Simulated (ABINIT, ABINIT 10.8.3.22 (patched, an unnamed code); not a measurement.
## Converging GW for BaTe (Fm-3m) in ABINIT

Wanted: a converged G0W0 gap of BaTe (Fm-3m), or an estimate of the limit.

Method: PBE and many-body steps on it, plane waves, in ABINIT 10.8.3.22 (patched build).

The database entry behind the starting cell differs from later determinations by our own check (about 0.2 % short), so it need not match the best structure at ambient conditions.

### 1. Set-up

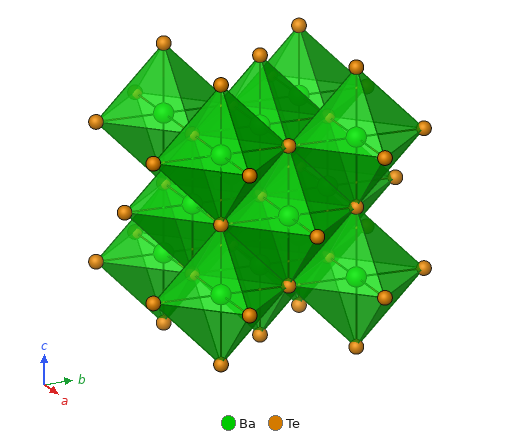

Start, viewed from a free direction; barium green, tellurium orange. This picture shows the conventional cell, with its axes. Some periodic images of atoms are drawn too.

The cell and positions come from the Crystallography Open Database and are kept as given unless a step says otherwise. Spin-orbit coupling is left out unless a step names it.

### 2. Empty states on the mesh, 2×2×2 mesh, 165 bands

This step: ABINIT 10.8.3.22 (patched build); DFT, PBE, plane waves, norm-conserving pseudopotentials.

The sums over transitions need many empty states on a uniform mesh; this step solves for them.

The input, run.abi:

```
acell 3*1.0 Angstrom
rprim 
  -0.000000000000 3.493000000000 3.493000000000
  3.493000000000 -0.000000000000 3.493000000000
  3.493000000000 3.493000000000 -0.000000000000
ntypat 2
znucl 56 52
natom 2
typat 1 2
xred 
  0.000000000000 0.000000000000 0.000000000000
  0.500000000000 0.500000000000 0.500000000000
pp_dirpath "pseudos"
pseudos "Ba.upf, Te.upf"
ecut 34
ngkpt 2 2 2
nshiftk 1
shiftk 0 0 0
kptopt 1
chksymbreak 0
iscf -2
irdden 1
istwfk *1
nband 165
nbdbuf 14
tolwfr 1e-09
nstep 60
prtvol 0
indata_prefix "in"
outdata_prefix "out"
tmpdata_prefix "tmp"
```

Run with:

```sh
$ abinit run.abi > log
```

Numbers of over 12 decimals in the logs are rounded to 6 here.

The program printed:

```text
.Version 10.8.3.22 of ABINIT. v10.8.2 released Aug 2026.

 Symmetries : space group Fm -3 m (#225); Bravais cF (face-center cubic)
[... echo of the input left out ...]
== DATASET  1 ==================================================================
-   mpi_nproc: 1, omp_nthreads: -1 (-1 if OMP is not activated)

--- !DatasetInfo
iteration_state: {dtset: 1, }
dimensions: {natom: 2, nkpt: 3, mband: 165, nsppol: 1, nspinor: 1, nspden: 1, mpw: 5577, }
cutoff_energies: {ecut:  34.0, pawecutdg:  -1.0, }
[...]
2.69094    2.69112    2.69112    2.70736    2.71669    2.71669    2.71669    2.77439
   2.77439    2.77439    2.83749    2.85781    2.85781    2.85781    2.87756    2.87756
   2.87756    2.92362    2.92363    2.92720    2.95408
 prteigrs : prtvol=0 or 1, do not print more k-points.

== END DATASET(S) ==============================================================
================================================================================

 -outvars: echo values of variables after computation  --------
            nband         165
             nkpt           3
          spgroup         225
 [... the other variables as echoed above ...]

 Calculation completed.
```

The job ended after 87 s (1 MPI rank of Arm Neoverse V1, shared host; peak memory 0.12 GiB).

Numbers from this step:

```yaml
gap: 1.541 eV
k_of_the_valence_top: 0, 0, 0
k_of_the_conduction_bottom: 0.5, 0.5, 0
least_direct_gap: 1.914 eV
k_points_computed: 3
lowest_point_of_the_top_converged_band_above_the_valence_top: 70.2889 eV
```

On this mesh the gap is 1.541 eV.

The density comes from a self-consistent run that is not shown.

### 3. Screening, 2×2×2 mesh, 30 bands, screening to 62.6 eV

The RPA dielectric matrix is built and inverted for each q.

This step: RPA screening on PBE, plane waves, norm-conserving pseudopotentials.

run.abi: that of step 2 with these lines changed.

```diff
@@ -20,10 +20,11 @@
 chksymbreak 0
-iscf -2
-irdden 1
 istwfk *1
-nband 165
-nbdbuf 14
-tolwfr 1e-09
-nstep 60
-prtvol 0
+occopt 1
+irdwfk 1
+optdriver 3
+nband 30
+ecuteps 2.3
+inclvkb 2
+awtr 1
+symchi 1
 indata_prefix "in"
```

Run with:

```sh
$ abinit run.abi > log
```

The program printed:

```text
.Version 10.8.3.22 of ABINIT. v10.8.2 released Aug 2026.

 Symmetries : space group Fm -3 m (#225); Bravais cF (face-center cubic)
[... echo of the input left out ...]
== DATASET  1 ==================================================================
-   mpi_nproc: 1, omp_nthreads: -1 (-1 if OMP is not activated)

--- !DatasetInfo
iteration_state: {dtset: 1, }
dimensions: {natom: 2, nkpt: 3, mband: 30, nsppol: 1, nspinor: 1, nspden: 1, mpw: 5577, }
cutoff_energies: {ecut:  34.0, pawecutdg:  -1.0, }
electrons: {nelect:   2.60000000E+01, charge:   0.00000000E+00, occopt:   1.00000000E+00, tsmear:   1.00000000E-02, }

 SCREENING: Calculation of the susceptibility and dielectric matrices

 Based on a program developped by R.W. Godby, V. Olevano, G. Onida, and L. Reining.
 Incorporated in ABINIT by V. Olevano, G.-M. Rignanese, and M. Torrent.
.Using double precision arithmetic ; gwpc =  8

[... cell and pseudopotentials left out ...]
--------------------------------------------------------------------------------

 ==== K-mesh for the wavefunctions ====
 Number of points in the irreducible wedge :     3
[... list of points left out ...]
 Together with 48 symmetry operations and time-reversal symmetry
 yields     8 points in the full Brillouin Zone.

 ==== Q-mesh for the screening function ====
 Number of points in the irreducible wedge :     3
[... list of points left out ...]
 Together with 48 symmetry operations and time-reversal symmetry
 yields     8 points in the full Brillouin Zone.

 setmesh: FFT mesh size selected  =    32x   32x   32
          total number of points  =        32768

 vcoul_init : cutoff-mode = AUXILIARY_FUNCTION
 q-points for optical limit:   1
     1)      0.000010    0.000020    0.000030

- screening: taking advantage of time-reversal symmetry
- Maximum band index for partially occupied states nbvw = 13
- Remaining bands to be divided among processors   nbcw = 17
- Number of bands treated by each node ~17

 Number of electrons calculated from density =   26.0000; Expected =   26.0000
 average of density, n =  0.045201
 r_s =    1.7415
 omega_plasma =   20.5084 [eV]

 calculating chi0 at frequencies [eV] :
  1    0.000000E+00    0.000000E+00
  2    0.000000E+00    2.050837E+01

--------------------------------------------------------------------------------
  q-point number  1        q = ( 0.000000, 0.000000, 0.000000) [r.l.u.]
--------------------------------------------------------------------------------
[... chi0 elements left out ...]
 For q-point:  0.000010 0.000020 0.000030
  dielectric constant =  11.3509
  dielectric constant without local fields =  13.8025

  Average fulfillment of the sum rule on Im[epsilon] for q-point    1 :     26.70  [%]
[... wings left out ...]
  q-point number  2        q = ( 0.500000, 0.000000, 0.000000) [r.l.u.]
--------------------------------------------------------------------------------
[... chi0 elements left out ...]
  Average fulfillment of the sum rule on Im[epsilon] for q-point    2 :     42.06  [%]

 [... 1 further q-points ...]
```

Run time: 4.7 s. Hardware: 1 MPI rank; peak memory 0.18 GiB.

Numbers from this step:

```
ε∞ with local fields, on this mesh, along the program's q direction : 11.35
the same without local fields                                       : 13.80
plasma frequency                                                    : 20.51 eV
plane waves in the screening matrix                                 : 113
```

Local fields lower ε∞ by 18 %. On a Γ-centred mesh this coarse the value itself is usually too large, while a short band sum pulls it down.

### 4. 30 bands, 62.6 eV

The self-energy is evaluated for the states that the input lists, and the levels follow from it, in one-shot runs by the linearised quasiparticle equation.

This step: G0W0 on PBE, plane waves, norm-conserving pseudopotentials.

run.abi: that of step 3 with these lines changed.

```diff
@@ -23,8 +23,17 @@
 irdwfk 1
-optdriver 3
+optdriver 4
 nband 30
+gwcalctyp 0
+ecutsigx 34
+symsigma 1
+nkptgw 2
+kptgw 
+  0.0000000000 0.0000000000 0.0000000000
+  0.5000000000 0.5000000000 0.0000000000
+bdgw 
+  11 17
+  12 15
 ecuteps 2.3
-inclvkb 2
-awtr 1
-symchi 1
+irdscr 1
+ppmodel 1
 indata_prefix "in"
```

Run with:

```sh
$ abinit run.abi > log
```

The program printed:

```text
.Version 10.8.3.22 of ABINIT. v10.8.2 released Aug 2026.

 Symmetries : space group Fm -3 m (#225); Bravais cF (face-center cubic)
[... echo of the input left out ...]
== DATASET  1 ==================================================================
-   mpi_nproc: 1, omp_nthreads: -1 (-1 if OMP is not activated)

--- !DatasetInfo
iteration_state: {dtset: 1, }
dimensions: {natom: 2, nkpt: 3, mband: 30, nsppol: 1, nspinor: 1, nspden: 1, mpw: 5577, }
cutoff_energies: {ecut:  34.0, pawecutdg:  -1.0, }
electrons: {nelect:   2.60000000E+01, charge:   0.00000000E+00, occopt:   1.00000000E+00, tsmear:   1.00000000E-02, }

 SIGMA: Calculation of the GW corrections

 Based on a program developped by R.W. Godby, V. Olevano, G. Onida, and L. Reining.
 Incorporated in ABINIT by V. Olevano, G.-M. Rignanese, and M. Torrent.
.Using double precision arithmetic ; gwpc =  8

[... cell and pseudopotentials left out ...]
--------------------------------------------------------------------------------

 ==== K-mesh for the wavefunctions ====
 Number of points in the irreducible wedge :     3
[... list of points left out ...]
 Together with 48 symmetry operations and time-reversal symmetry
 yields     8 points in the full Brillouin Zone.

 ==== Q-mesh for screening function ====
 Number of points in the irreducible wedge :     3
[... list of points left out ...]
 Together with 48 symmetry operations and time-reversal symmetry
 yields     8 points in the full Brillouin Zone.

 vcoul_init : cutoff-mode = AUXILIARY_FUNCTION
 q-points for optical limit:   1
     1)      0.000010    0.000020    0.000030
 setmesh: FFT mesh size selected  =    50x   50x   50
          total number of points  =       125000

 Number of electrons calculated from density =   26.0000; Expected =   26.0000
 average of density, n =  0.045201
 r_s =    1.7415
 omega_plasma =   20.5084 [eV]

 === KS Band Gaps ===
  >>>> For spin  1
   Minimum direct gap =   1.9141 [eV], located at k-point      :   0.5000  0.5000  0.0000
   Fundamental gap    =   1.5408 [eV], Top of valence bands at :   0.0000  0.0000  0.0000
                                       Bottom of conduction at :   0.5000  0.5000  0.0000
 SIGMA fundamental parameters:
 PLASMON POLE MODEL  1
 number of plane-waves for SigmaX                 5577
 number of plane-waves for SigmaC and W            113
 number of plane-waves for wavefunctions          5577
 number of bands                                    30
 number of independent spin polarizations            1
 number of spinorial components                      1
 number of k-points in IBZ                           3
 number of q-points in IBZ                           3
 number of symmetry operations                      48
 number of k-points in BZ                            8
 number of q-points in BZ                            8
 number of frequencies for dSigma/dE                 9
 frequency step for dSigma/dE [eV]                0.25
 number of omega for Sigma on real axis              0
 max omega for Sigma on real axis  [eV]           0.00
 zcut for avoiding poles [eV]                     0.10

 EPSILON^-1 parameters (SCR file):
 dimension of the eps^-1 matrix on file            113
 dimension of the eps^-1 matrix used               113
 number of plane-waves for wavefunctions          5577
 number of bands                                    30
 number of q-points in IBZ                           3
 number of frequencies                               2
 number of real frequencies                          1
 number of imag frequencies                          1

 matrix elements of self-energy operator (all in [eV])

 Perturbative Calculation

--- !SelfEnergy_ee
iteration_state: {dtset: 1, }
kpoint     : [   0.000,    0.000,    0.000, ]
spin       : 1
KS_gap     :    2.952
QP_gap     :    4.000
Delta_QP_KS:    1.048
data: !SigmaeeData |
     Band     E0 <VxcDFT>   SigX SigC(E0)      Z dSigC/dE  Sig(E)    E-E0       E
       11   3.636 -11.650 -14.560   2.673   0.807  -0.240 -11.841  -0.192   3.444
       12   3.636 -11.650 -14.560   2.673   0.807  -0.240 -11.841  -0.192   3.444
       13   3.636 -11.650 -14.560   2.673   0.807  -0.240 -11.841  -0.192   3.444
       14   6.588  -8.112  -4.136  -2.941   0.827  -0.209  -7.256   0.856   7.444
       15   6.594  -8.447  -4.047  -2.884   0.824  -0.214  -7.198   1.248   7.842
       16   6.594  -8.447  -4.047  -2.884   0.824  -0.214  -7.198   1.248   7.842
       17   6.594  -8.447  -4.047  -2.884   0.824  -0.214  -7.198   1.248   7.842

--- !SelfEnergy_ee
iteration_state: {dtset: 1, }
kpoint     : [   0.500,    0.500,    0.000, ]
spin       : 1
KS_gap     :    1.914
QP_gap     :    3.075
Delta_QP_KS:    1.161
data: !SigmaeeData |
     Band     E0 <VxcDFT>   SigX SigC(E0)      Z dSigC/dE  Sig(E)    E-E0       E
       12   3.263 -11.355 -14.238   2.594   0.804  -0.243 -11.587  -0.233   3.030
       13   3.263 -11.355 -14.238   2.594   0.804  -0.243 -11.587  -0.233   3.030
       14   5.177  -7.544  -3.643  -2.775   0.826  -0.211  -6.615   0.929   6.105
       15   8.114 -10.441  -5.557  -2.576   0.827  -0.209  -8.532   1.909  10.022

== END DATASET(S) ==============================================================
================================================================================

 -outvars: echo values of variables after computation  --------
           etotal      0.0000000000E+00
            nband          30
             nkpt           3
          spgroup         225
 [... the other variables as echoed above ...]

 Calculation completed.
```

Elapsed: 4.7 s, on 1 MPI rank; peak memory 0.22 GiB.

Numbers from this step:

```
G0W0 gap on the points computed              : 2.661 eV
starting gap on the mesh                     : 1.541 eV
k of the valence top                         : 0, 0, 0
k of the conduction bottom                   : 0.5, 0.5, 0
Z at the valence top                         : 0.807
Z at the conduction bottom                   : 0.826
least direct G0W0 gap on the computed points : 3.075 eV
```

The gap on the mesh goes from 1.54 eV to 2.66 eV, a correction of +1.12 eV.

### 5. Screening, 2×2×2 mesh, 69 bands, screening to 114.3 eV

This step: RPA screening on PBE, plane waves, norm-conserving pseudopotentials.

run.abi: that of step 4 with these lines changed.

```diff
@@ -23,17 +23,8 @@
 irdwfk 1
-optdriver 4
-nband 30
-gwcalctyp 0
-ecutsigx 34
-symsigma 1
-nkptgw 2
-kptgw 
-  0.0000000000 0.0000000000 0.0000000000
-  0.5000000000 0.5000000000 0.0000000000
-bdgw 
-  11 17
-  12 15
-ecuteps 2.3
-irdscr 1
-ppmodel 1
+optdriver 3
+nband 69
+ecuteps 4.2
+inclvkb 2
+awtr 1
+symchi 1
 indata_prefix "in"
```

Run with:

```sh
$ abinit run.abi > log
```

The program printed:

```text
.Version 10.8.3.22 of ABINIT. v10.8.2 released Aug 2026.

 Symmetries : space group Fm -3 m (#225); Bravais cF (face-center cubic)
[... echo of the input left out ...]
== DATASET  1 ==================================================================
-   mpi_nproc: 1, omp_nthreads: -1 (-1 if OMP is not activated)

--- !DatasetInfo
iteration_state: {dtset: 1, }
dimensions: {natom: 2, nkpt: 3, mband: 69, nsppol: 1, nspinor: 1, nspden: 1, mpw: 5577, }
cutoff_energies: {ecut:  34.0, pawecutdg:  -1.0, }
electrons: {nelect:   2.60000000E+01, charge:   0.00000000E+00, occopt:   1.00000000E+00, tsmear:   1.00000000E-02, }

 SCREENING: Calculation of the susceptibility and dielectric matrices

 Based on a program developped by R.W. Godby, V. Olevano, G. Onida, and L. Reining.
 Incorporated in ABINIT by V. Olevano, G.-M. Rignanese, and M. Torrent.
.Using double precision arithmetic ; gwpc =  8

[... cell and pseudopotentials left out ...]
--------------------------------------------------------------------------------

 ==== K-mesh for the wavefunctions ====
 Number of points in the irreducible wedge :     3
[... list of points left out ...]
 Together with 48 symmetry operations and time-reversal symmetry
 yields     8 points in the full Brillouin Zone.

 ==== Q-mesh for the screening function ====
 Number of points in the irreducible wedge :     3
[... list of points left out ...]
 Together with 48 symmetry operations and time-reversal symmetry
 yields     8 points in the full Brillouin Zone.

 setmesh: FFT mesh size selected  =    36x   36x   36
          total number of points  =        46656

 vcoul_init : cutoff-mode = AUXILIARY_FUNCTION
 q-points for optical limit:   1
     1)      0.000010    0.000020    0.000030

- screening: taking advantage of time-reversal symmetry
- Maximum band index for partially occupied states nbvw = 13
- Remaining bands to be divided among processors   nbcw = 56
- Number of bands treated by each node ~56

 Number of electrons calculated from density =   26.0000; Expected =   26.0000
 average of density, n =  0.045201
 r_s =    1.7415
 omega_plasma =   20.5084 [eV]

 calculating chi0 at frequencies [eV] :
  1    0.000000E+00    0.000000E+00
  2    0.000000E+00    2.050837E+01

--------------------------------------------------------------------------------
  q-point number  1        q = ( 0.000000, 0.000000, 0.000000) [r.l.u.]
--------------------------------------------------------------------------------
[... chi0 elements left out ...]
 For q-point:  0.000010 0.000020 0.000030
  dielectric constant =  11.4463
  dielectric constant without local fields =  13.8443

  Average fulfillment of the sum rule on Im[epsilon] for q-point    1 :     58.53  [%]
[... wings left out ...]
  q-point number  2        q = ( 0.500000, 0.000000, 0.000000) [r.l.u.]
--------------------------------------------------------------------------------
[... chi0 elements left out ...]
  Average fulfillment of the sum rule on Im[epsilon] for q-point    2 :     67.51  [%]

 [... 1 further q-points ...]
```

Run time: 12 s. Hardware: 1 MPI rank; peak memory 0.25 GiB.

This step gave:

| Item | Value |
| --- | --- |
| ε∞ with local fields, on this mesh, along the program's q direction | 11.45 |
| the same without local fields | 13.84 |
| plasma frequency | 20.51 eV |
| plane waves in the screening matrix | 259 |

(Part 1 of 2 ends here.)

[Paths, hosts, dates, memory and timing lines, banners, echoed tables and standing remarks are left out of the program output.]

[Logs are printed without paths, hosts, clocks, repeated set-up lines and the standing remarks that a program may print on its own settings, such as how far it seeks lower states.]

[Runs of the session that timed out or met a known fault of the program may be left out.]

[Hosts, paths, dates, database ids (printed as entryN), source tags and the programs' standing remarks are cut or masked in the printed files.]

[G0W0 gaps are taken among the corrected bands and points alone; a level outside them can change the order at an edge.]

[Where the unnamed code stands beside ABINIT at settings called matched, ABINIT's density can come from a denser mesh and the files from another edition; pairs whose starting gaps differed by over 0.03 eV were left out, so agreement reads better than it is.]
